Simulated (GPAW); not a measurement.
# PbSe (Clausthalite): optical spectrum from first principles, part 2 of 2

Aim: the dielectric function of PbSe (Clausthalite), and the optical constants that follow from it.

GPAW 26.7.0; DFT, LDA, plane-wave PAW (GPAW data sets), scalar-relativistic, RPA, optical limit.

So far. Step 2 (Ground state): The gap, 0.15 eV, is so small that the occupations stay smeared, and the carriers that the smearing makes get a Drude term.

## 4. Dielectric function, RPA

Transitions between filled and empty bands, summed over the zone, give the optical response, so mesh, band count and broadening shape it.

The induced potential is part of this response.

This step: DFT, LDA, plane-wave PAW (GPAW data sets), scalar-relativistic, RPA, optical limit (GPAW 26.7.0).

df.py reads:

```python
from gpaw.response.df import DielectricFunction

df = DielectricFunction('full.gpw', frequencies={'type': 'nonlinear', 'domega0': 0.03, 'omega2': 8},
                        ecut=80,
                        eta=0.2,
                        nbands=39,
                        rate=0.1,
                        txt='df.txt')
for direction in ['x']:
    df.get_dielectric_function(xc='RPA', direction=direction, filename=f'df_{direction}.csv')
```

Run with:

```
> OMP_NUM_THREADS=1 python df.py
```

The log of the run:

```text
Using integrator: PointIntegrator
NonLinearFrequencyDescriptor(from 0.000 to 49.462 eV, 464 points)
Nonperiodic BCs:  [False False False]
Using integrator: PointIntegrator
NonLinearFrequencyDescriptor(from 0.000 to 49.462 eV, 464 points)
Nonperiodic BCs:  [False False False]
Using integrator: PointIntegrator

Calculating chi0 body with:
    Ground state adapter containing:
    Number of spins: 1
    Number of kpoints: 4096
    Number of irreducible kpoints: 145
    Number of completely occupied states: 9
    Number of partially occupied states: 11

    Linear response parametrization:
    q_c: [0.0, 0.0, 0.0]
    Number of frequency points: 464
    Planewave cutoff: 80.0
    Number of bands: 39
    Number of planewaves: 89
    Broadening (eta): 0.2

Integrating chi0 body.

Symmetries of q_c:
    Direct symmetries (Uq -> q): 48
    Indirect symmetries (TUq -> q): 0
In total 48 allowed symmetries.

145 groups of equivalent kpoints. 96.4599609375% reduction.

Integral kind: spectral function

Calculating chi0 optical extensions with:
    Ground state adapter containing:
    Number of spins: 1
    Number of kpoints: 4096
    Number of irreducible kpoints: 145
    Number of completely occupied states: 9
    Number of partially occupied states: 11

    Linear response parametrization:
    Number of frequency points: 464
    Planewave cutoff: 80.0
    Number of bands: 39
    Number of planewaves: 89
    Broadening (eta): 0.2
Integrating chi0 head and wings.

Symmetries of q_c:
    Direct symmetries (Uq -> q): 48
    Indirect symmetries (TUq -> q): 0
In total 48 allowed symmetries.

145 groups of equivalent kpoints. 96.4599609375% reduction.

Integral kind: spectral function wings

Calculating drude chi0 with:
    Number of frequency points:464
    Plasma frequency decay rate: 0.1 eV

    Ground state adapter containing:
    Number of spins: 1
    Number of kpoints: 4096
    Number of irreducible kpoints: 145
    Number of completely occupied states: 9
    Number of partially occupied states: 11

Symmetries of q_c:
    Direct symmetries (Uq -> q): 48
    Indirect symmetries (TUq -> q): 0
In total 48 allowed symmetries.

145 groups of equivalent kpoints. 96.4599609375% reduction.

Integral kind: intraband
Plasma frequency:
[[0.09+0.j 0.  -0.j 0.  +0.j]
 [0.  -0.j 0.09+0.j 0.  +0.j]
 [0.  +0.j 0.  +0.j 0.09+0.j]]
```

The job ended after 49 s (1 thread of Intel Xeon Platinum 8175M at 2.50GHz (Skylake/Cascade Lake), shared host; peak memory 0.41 GiB).

Read-outs, printed or worked out from the files:

| Item | Value |
| --- | --- |
| main peak of the optical conductivity above 1 eV, first axis | 2.470 eV |
| centre of weight of the strongest loss peak in the window | 15.08 eV |

Some rows of df_x.csv (energy; Re and Im without local fields; Re and Im with them):

```text
0.000000, 28.371758, 0.000000, 26.503110, 0.000000
0.651243, 26.951350, 4.606457, 24.924173, 4.370890
1.347938, 29.732278, 13.006615, 27.237943, 11.971540
2.095014, 21.543833, 32.793454, 20.041821, 29.330500
2.898142, -9.821467, 26.424204, -8.305495, 25.599795
3.763875, -7.562238, 10.987897, -6.989769, 10.573910
4.699832, -4.753857, 4.288068, -4.880741, 4.154534
5.714917, -1.975557, 3.075668, -2.297046, 2.790695
6.819608, -0.432422, 3.379716, -0.810780, 2.600683
8.026317, -1.293316, 3.758854, -0.806418, 2.852331
9.349861, -1.090039, 2.399972, -0.743012, 1.763957
10.808071, -0.956283, 1.561664, -0.469121, 1.223413
12.422601, -0.722379, 1.041645, -0.228658, 1.016466
14.220012, -0.274593, 0.471541, -0.159795, 0.505681
16.233242, 0.225702, 0.364225, 0.348535, 0.299726
18.503643, 0.377737, 0.633625, 0.627274, 0.639392
21.083856, 0.242024, 0.471743, 0.447465, 0.541731
24.041937, 0.496153, 0.188474, 0.565439, 0.219905
27.467452, 0.622516, 0.193408, 0.658081, 0.299218
```

The Im ε, E ∥ x has structure finer than the step of the table below, so its rows give means over 2.5 eV, whole bins alone (the curve runs from 0.305 to 29.1 eV). Peaks (eV: height): 2.36: 34.9.

Table of Im ε, E ∥ x by photon energy; means over each step:

| photon energy (eV) | Im ε, E ∥ x |
| --- | --- |
| 2.5 | 21.9 |
| 5.0 | 4.52 |
| 7.5 | 2.48 |
| 10.0 | 1.52 |
| 12.5 | 0.985 |
| 15.0 | 0.417 |
| 17.5 | 0.418 |
| 20.0 | 0.543 |
| 22.5 | 0.327 |
| 25.0 | 0.226 |
| 27.5 | 0.280 |

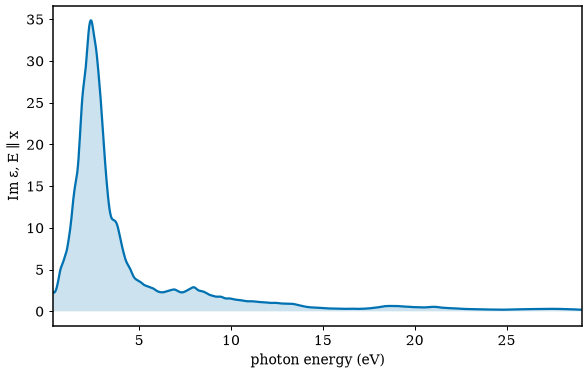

Im ε, E ∥ x, plotted against photon energy.

Re ε, E ∥ x against photon energy:

| photon energy (eV) | Re ε, E ∥ x |
| --- | --- |
| 2 | 21.9 |
| 4 | -7.46 |
| 6 | -1.88 |
| 8 | -0.746 |
| 10 | -0.648 |
| 12 | -0.287 |
| 14 | -0.235 |
| 16 | 0.288 |
| 18 | 0.705 |
| 20 | 0.463 |
| 22 | 0.416 |
| 24 | 0.562 |
| 26 | 0.691 |
| 28 | 0.626 |

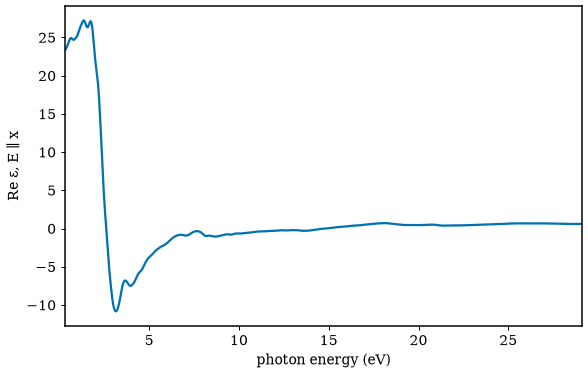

Re ε, E ∥ x against photon energy.

The refractive index n and extinction k by photon energy:

| photon energy (eV) | n | k |
| --- | --- | --- |
| 2 | 5.34 | 2.57 |
| 4 | 1.38 | 3.06 |
| 6 | 0.766 | 1.57 |
| 8 | 1.05 | 1.36 |
| 10 | 0.709 | 1.07 |
| 12 | 0.631 | 0.828 |
| 14 | 0.444 | 0.657 |
| 16 | 0.597 | 0.261 |
| 18 | 0.883 | 0.273 |
| 20 | 0.757 | 0.333 |
| 22 | 0.698 | 0.267 |
| 24 | 0.764 | 0.145 |
| 26 | 0.845 | 0.153 |
| 28 | 0.810 | 0.175 |

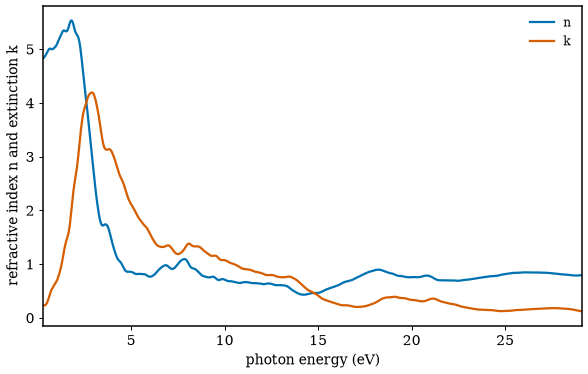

Refractive index n and extinction k against photon energy.

Reflectivity at normal incidence, E ∥ x against photon energy; read off at these points:

| photon energy (eV) | reflectivity at normal incidence, E ∥ x (%) |
| --- | --- |
| 1.0 | 45.7 |
| 2.0 | 54.4 |
| 3.0 | 65.2 |
| 3.2 | 66.0 |
| 4.0 | 63.3 |
| 5.0 | 56.8 |
| 6.0 | 45.1 |
| 7.0 | 32.3 |
| 8.0 | 30.6 |
| 8.8 | 34.8 |
| 9.0 | 33.6 |
| 10.0 | 30.3 |
| 11.0 | 26.3 |
| 12.0 | 24.6 |
| 13.0 | 23.0 |
| 14.0 | 29.5 |
| 15.0 | 19.7 |
| 16.0 | 8.80 |
| 17.0 | 3.60 |
| 18.0 | 2.44 |
| 19.0 | 5.31 |
| 20.0 | 5.31 |
| 21.0 | 5.35 |
| 22.0 | 5.50 |
| 23.0 | 4.01 |
| 24.0 | 2.46 |
| 25.0 | 1.52 |
| 26.0 | 1.38 |
| 27.0 | 1.61 |
| 28.0 | 2.01 |
| 29.0 | 1.85 |

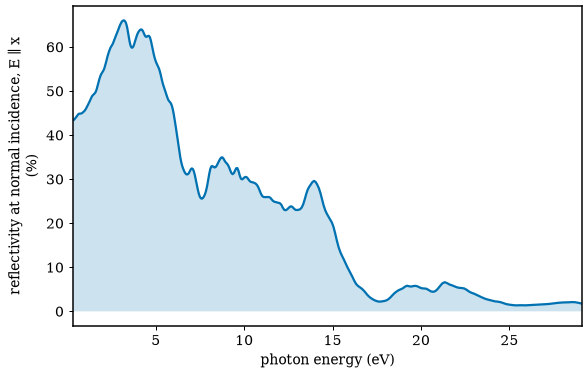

Reflectivity at normal incidence, E ∥ x, plotted against photon energy.

The loss function −Im 1/ε at q → 0, E ∥ x has structure finer than the step of the table below, so its rows give means over 2.5 eV, whole bins alone (the curve runs from 0.305 to 29.1 eV). Peaks (eV: height): 15.15: 2.64, 21.48: 1.28.

The loss function −Im 1/ε at q → 0, E ∥ x by energy loss; means over each step:

| energy loss (eV) | loss function −Im 1/ε at q → 0, E ∥ x |
| --- | --- |
| 2.5 | 0.0326 |
| 5.0 | 0.148 |
| 7.5 | 0.362 |
| 10.0 | 0.575 |
| 12.5 | 0.956 |
| 15.0 | 2.03 |
| 17.5 | 0.851 |
| 20.0 | 1.04 |
| 22.5 | 1.04 |
| 25.0 | 0.503 |
| 27.5 | 0.559 |

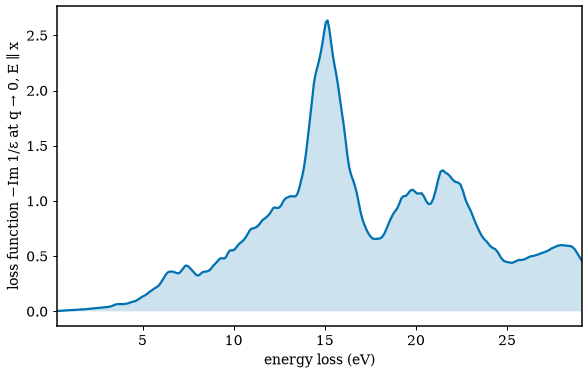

Loss function −Im 1/ε at q → 0, E ∥ x, plotted against energy loss.

At chosen wavelengths:

| wavelength (nm) | n | k | R (%) | 1/α |
| --- | --- | --- | --- | --- |
| 532 | 4.89 | 3.550 | 58.6 | 12 nm |
| 450 | 3.53 | 4.156 | 62.7 | 8.6 nm |
| 405 | 2.49 | 4.099 | 65.6 | 7.9 nm |
| 365 | 1.75 | 3.458 | 64.1 | 8.4 nm |
| 308 | 1.35 | 3.040 | 63.4 | 8.1 nm |
| 248 | 0.86 | 2.115 | 56.8 | 9.3 nm |
| 193 | 0.87 | 1.343 | 34.2 | 11 nm |

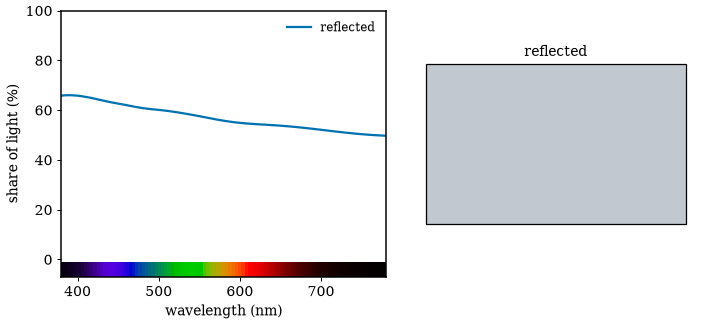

Light reflected across the visible range, with the colour that it makes of daylight (sRGB).

A polished face would reflect 57 % of daylight and look light grey (CIE x = 0.301, y = 0.320 under D65).

## 5. Results

```yaml
main_peak_of_the_optical_conductivity_above_1_ev_first_axis: 2.47 eV
centre_of_weight_of_the_strongest_loss_peak_in_the_window_first_axis: 15.1 eV
```

At this level (LDA, RPA) PbSe is a semimetal or has a tiny gap, with few carriers whose number hangs on mesh and smearing,; it reflects 58 % at 550 nm. A polished face would reflect 57 % of daylight and look light grey (CIE x = 0.301, y = 0.320 under D65). The carriers' damping of 0.1 eV is typed, not computed; it shapes the response at the lowest energies. Spin-orbit coupling is left out although heavy atoms are present. The sum runs over mesh points, so small or evenly spaced maxima can still be ripples of the mesh. The curves end at 29 eV, about where the summed bands run out. The gap is so small that the smearing puts carriers across it; at a true gap they would be absent, and excitons are missing too. GPAW's carrier term has the form −ωp²/(ω + i·rate)², which damps like twice the rate and fails at low energy, so the curves leave the lowest energies out.

[Machine, clock and banner lines and Python warnings are left out of the logs.]

[Logs are printed without paths, hosts, clocks, repeated set-up lines and the standing remarks that a program may print on its own settings, such as how far it seeks lower states.]

[Hosts, paths, dates, database ids (printed as entryN), source tags and the programs' standing remarks are cut or masked in the printed files.]
